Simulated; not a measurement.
## What a change does: single-point calculation on MgRh

System: MgRh (Pm, 2 atoms in the cell).
Method of run A: DFT r2SCAN, scalar-relativistic, plane waves, PAW, no spin polarisation.

The structure derives from an entry of the Crystallography Open Database. Text and figures count atoms from 1; the logs count them from 0 in places.

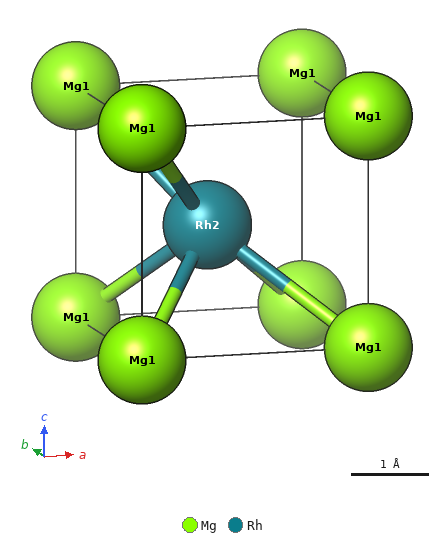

Fig. 1: The input geometry (ball-and-stick view of the cell of the calculation, set on other vectors, seen slightly off an axis; atoms are numbered from 1 in the order of the input). An atom can appear more than once, as a periodic image.

### The input, run A
```yaml
crystal:
  lattice:
    - [3.0992, 0.0, 0.0]
    - [0.0, 3.0992, 0.0]
    - [0.0, 0.0, 3.0992]
  atoms:
    - { symbol: Mg, position: [0.0, 0.0, 0.0] }
    - { symbol: Rh, position: [0.4354672173, 0.4677336087, 0.5] }
basis:
  ecutwfc: 500
kpoints:
  mp_grid: { grid: [16, 16, 16] }
hamiltonian:
  xc: r2scan
scf:
  occupations: { method: gaussian, width: 0.15 }
output:
  forces: true
  stress: true
  eigenvalues: true
```

Command:
```bash
dft run input.yaml --threads 1 --pin off --max-ram 2560MiB --backend cpu --events-out ev --progress --plain --runs-dir out
```

Hardware: 1 thread of Arm Neoverse V1, 24 GiB of memory available, shared host.

### Output, shortened to warnings, some set-up lines, iterations and results (run A)
```
Basis set: ecut = 500 eV, 739 PW (Γ), exchange–correlation on 96×96×96 points (64 copies of the dense FFT grid, shifted against one another)
Symmetry: 2 space group operations
k-points: 1170 of 4096 (time reversal used)
Initial density: superposition of atomic densities (neutral atoms: chi_scale 0, normalization atom), corrected by the library's trained network
[...]
SCF iter   1: F=—  HF=-8342.442522 eV  |F-HF|=—  |Δ(HF+E_count)|=         —  Δρ=1.08e-2  dr2=2.62e-2  dr2_τ=1.64e-2  ethr=1.77e-3  ⟨swp⟩=4.9  Hψ=92514  notcnv=0
SCF iter   2: F=—  HF=-8342.473017 eV  |F-HF|=—  |Δ(HF+E_count)|=   3.05e-2  Δρ=6.20e-3  dr2=8.60e-3  dr2_τ=5.19e-4  ethr=9.71e-5  ⟨swp⟩=2.1  Hψ=44629  notcnv=0  defer=263
SCF iter   3: F=—  HF=-8342.472462 eV  |F-HF|=—  |Δ(HF+E_count)|=   5.55e-4  Δρ=2.28e-3  dr2=1.43e-3  dr2_τ=1.19e-4  ethr=3.19e-5  ⟨swp⟩=2.0  Hψ=25821  notcnv=0  defer=263
SCF iter   4: F=—  HF=-8342.472701 eV  |F-HF|=—  |Δ(HF+E_count)|=   2.39e-4  Δρ=2.37e-3  dr2=2.21e-3  dr2_τ=1.64e-4  ethr=5.30e-6  ⟨swp⟩=2.0  Hψ=34330  notcnv=0  defer=263
SCF iter   5: F=—  HF=-8342.472266 eV  |F-HF|=—  |Δ(HF+E_count)|=   4.35e-4  Δρ=2.00e-4  dr2=3.22e-6  dr2_τ=3.48e-7  ethr=5.30e-6  ⟨swp⟩=2.0  Hψ=26176  notcnv=0  defer=263
SCF iter   6: F=—  HF=-8342.472268 eV  |F-HF|=—  |Δ(HF+E_count)|=   2.17e-6  Δρ=4.66e-5  dr2=8.46e-7  dr2_τ=1.03e-7  ethr=1.19e-8  ⟨swp⟩=2.0  Hψ=36414  notcnv=0  defer=263
SCF iter   7: F=-8342.472268 eV  HF=-8342.472268 eV  |F-HF|=5.87e-8  |Δ(HF+E_count)|=   2.78e-8  Δρ=1.53e-5  dr2=9.35e-8  dr2_τ=7.05e-9  ethr=3.70e-10  ⟨swp⟩=4.1  Hψ=86588  …
SCF 1 converged in 7 iterations: F = -8342.472268 eV  dr2 = 9.35e-8
SCF converged after 7 iterations
Free energy (F): -8342.472268 eV
Harris-Foulkes:  -8342.472268 eV  (|F-HF|=5.87e-8)
Internal energy: -8342.460154 eV  (E = F + TS)
E sigma→0 (E₀):  -8342.466211 eV
Entropy (-TS):   -0.012114 eV (-6.057 meV/atom)
Fermi energy:    13.772614 eV
--- Per-component energies (eV) ---
  E_band       = -496.113493
  E_kinetic    = 653.049498
  E_local      = -3275.113313  (includes V_loc(G=0)·N_el)
  E_nonlocal   = 453.926465
  E_hartree    = 1161.129934
  E_xc         = -244.805285
  E_vxc        = -355.651191  (∫ρ·V_xc dr)
  E_paw        = -3901.366800  (= ΣΔE_a)
  E_vpaw       = -319.125105  (= ΣTr[D̂ρ^β])
  E_aug_tail   = 0.000644  (compensation charges beyond the density's cutoff)
  E_vtau       = 24.551150  (kinetic-family band-sum trace: ∫τ·v_τ [+ j·A + Jᵃ·Aᵃ] dr)
  E_ewald      = -3188.885128
  E_core_change = -0.396168  (= ΣΔE_core)
  E_smearing   = -0.012114  (= −TS)
  E_closure    = -0.000000  (closes the sum)
  Σ components = -8342.472268   (vs F -8342.472268, Δ=0.00e0)
--- Forces (eV/Å), atoms counted from 1 ---
  atom   1  Mg    -1.14301430    -0.62075146     0.00000000
  atom   2  Rh     1.14298819     0.62073163     0.00000000
  max |Σ_I F_I| component: 2.61e-5 eV/Å
--- Stress (GPa, compression-positive) ---
       -0.083131       1.769831       0.000000
        1.769831       1.373759       0.000000
        0.000000       0.000000       1.922774
  P = ⅓ Tr σ = 1.0711 GPa (10.711 kbar)
```

The input of run B differs as follows (lines with − go, lines with + come):
```diff
-    - { symbol: Rh, position: [0.4354672173, 0.4677336087, 0.5] }
+    - { symbol: Rh, position: [0.4354672173, 0.5, 0.5] }
```

What does this change do to the results?

With the same functional and potentials, run B lies 15.5 meV per atom lower. The pressure goes from 1.07 to 0.63 GPa. The largest force goes from 1.301 to 1.113 eV/Å. The number of SCF iterations is the same. The irreducible k-points go from 1170 to 405. On the same kind of shared host run B took about 0.35 times as long.

### Output, shortened to warnings, some set-up lines, iterations and results (run B)
```
Basis set: ecut = 500 eV, 739 PW (Γ), exchange–correlation on 96×96×96 points (64 copies of the dense FFT grid, shifted against one another)
Symmetry: 8 space group operations
k-points: 405 of 4096 (time reversal used)
Initial density: superposition of atomic densities (neutral atoms: chi_scale 0, normalization atom), corrected by the library's trained network
[...]
SCF iter   1: F=—  HF=-8342.473934 eV  |F-HF|=—  |Δ(HF+E_count)|=         —  Δρ=1.08e-2  dr2=2.62e-2  dr2_τ=1.62e-2  ethr=1.77e-3  ⟨swp⟩=4.9  Hψ=32014  notcnv=0
SCF iter   2: F=—  HF=-8342.504095 eV  |F-HF|=—  |Δ(HF+E_count)|=   3.02e-2  Δρ=6.21e-3  dr2=8.60e-3  dr2_τ=5.17e-4  ethr=9.70e-5  ⟨swp⟩=2.1  Hψ=15382  notcnv=0  defer=103
SCF iter   3: F=—  HF=-8342.503531 eV  |F-HF|=—  |Δ(HF+E_count)|=   5.65e-4  Δρ=2.26e-3  dr2=1.40e-3  dr2_τ=1.18e-4  ethr=3.18e-5  ⟨swp⟩=2.0  Hψ=8909  notcnv=0  defer=103
SCF iter   4: F=—  HF=-8342.503777 eV  |F-HF|=—  |Δ(HF+E_count)|=   2.46e-4  Δρ=2.37e-3  dr2=2.22e-3  dr2_τ=1.64e-4  ethr=5.19e-6  ⟨swp⟩=2.0  Hψ=11850  notcnv=0  defer=103
SCF iter   5: F=—  HF=-8342.503340 eV  |F-HF|=—  |Δ(HF+E_count)|=   4.37e-4  Δρ=2.01e-4  dr2=3.25e-6  dr2_τ=3.45e-7  ethr=5.19e-6  ⟨swp⟩=2.0  Hψ=9056  notcnv=0  defer=103
SCF iter   6: F=—  HF=-8342.503343 eV  |F-HF|=—  |Δ(HF+E_count)|=   2.87e-6  Δρ=4.62e-5  dr2=8.31e-7  dr2_τ=1.03e-7  ethr=1.20e-8  ⟨swp⟩=2.0  Hψ=12471  notcnv=0  defer=103
SCF iter   7: F=-8342.503343 eV  HF=-8342.503343 eV  |F-HF|=5.74e-8  |Δ(HF+E_count)|=   2.83e-8  Δρ=1.51e-5  dr2=9.10e-8  dr2_τ=6.77e-9  ethr=3.70e-10  ⟨swp⟩=4.2  Hψ=30076  …
SCF 1 converged in 7 iterations: F = -8342.503343 eV  dr2 = 9.10e-8
SCF converged after 7 iterations
Free energy (F): -8342.503343 eV
Harris-Foulkes:  -8342.503343 eV  (|F-HF|=5.74e-8)
Internal energy: -8342.491163 eV  (E = F + TS)
E sigma→0 (E₀):  -8342.497253 eV
Entropy (-TS):   -0.012180 eV (-6.090 meV/atom)
Fermi energy:    13.773493 eV
--- Per-component energies (eV) ---
  E_band       = -496.085339
  E_kinetic    = 652.940759
  E_local      = -3271.509464  (includes V_loc(G=0)·N_el)
  E_nonlocal   = 453.871904
  E_hartree    = 1159.402497
  E_xc         = -244.780552
  E_vxc        = -355.615682  (∫ρ·V_xc dr)
  E_paw        = -3901.355470  (= ΣΔE_a)
  E_vpaw       = -319.116501  (= ΣTr[D̂ρ^β])
  E_aug_tail   = 0.000645  (compensation charges beyond the density's cutoff)
  E_vtau       = 24.549372  (kinetic-family band-sum trace: ∫τ·v_τ [+ j·A + Jᵃ·Aᵃ] dr)
  E_ewald      = -3190.665314
  E_core_change = -0.396168  (= ΣΔE_core)
  E_smearing   = -0.012180  (= −TS)
  E_closure    = -0.000000  (closes the sum)
  Σ components = -8342.503343   (vs F -8342.503343, Δ=0.00e0)
--- Forces (eV/Å), atoms counted from 1 ---
  atom   1  Mg    -1.11316551    -0.00000000     0.00000000
  atom   2  Rh     1.11313663     0.00000000     0.00000000
  max |Σ_I F_I| component: 2.89e-5 eV/Å
--- Stress (GPa, compression-positive) ---
       -0.663779      -0.000000       0.000000
       -0.000000       1.271685       0.000000
        0.000000       0.000000       1.271685
  P = ⅓ Tr σ = 0.6265 GPa (6.265 kbar)
```

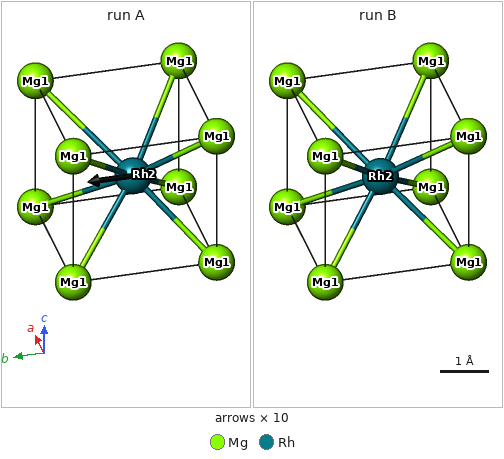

Fig. 2: The two input geometries at one scale (ball-and-stick view of the cell of the calculation, seen at an oblique angle). The black arrows on the first give the shifts of the atoms relative to the cell, magnified 10 times. Rh2 moves most: 0.100 Å. Mg stays in place. The lattice vectors keep their values. Among the contacts that change: Mg1–Rh2 2.635 → 2.574 Å.

### The two runs side by side

```tsv
quantity	run A	run B
outcome	converged	converged
free energy per atom (eV)	−4171.2361	−4171.2517
energy per atom, smearing taken to zero (eV)	−4171.2331	−4171.2486
gap on the mesh (eV)	0.00	0.00
pressure (GPa)	1.07	0.63
largest force (eV/Å)	1.301	1.113
SCF iterations	7	7
irreducible k-points	1170	405
plane waves at Γ	739	739
wall time (shared host)	2.7 min	57 s
```
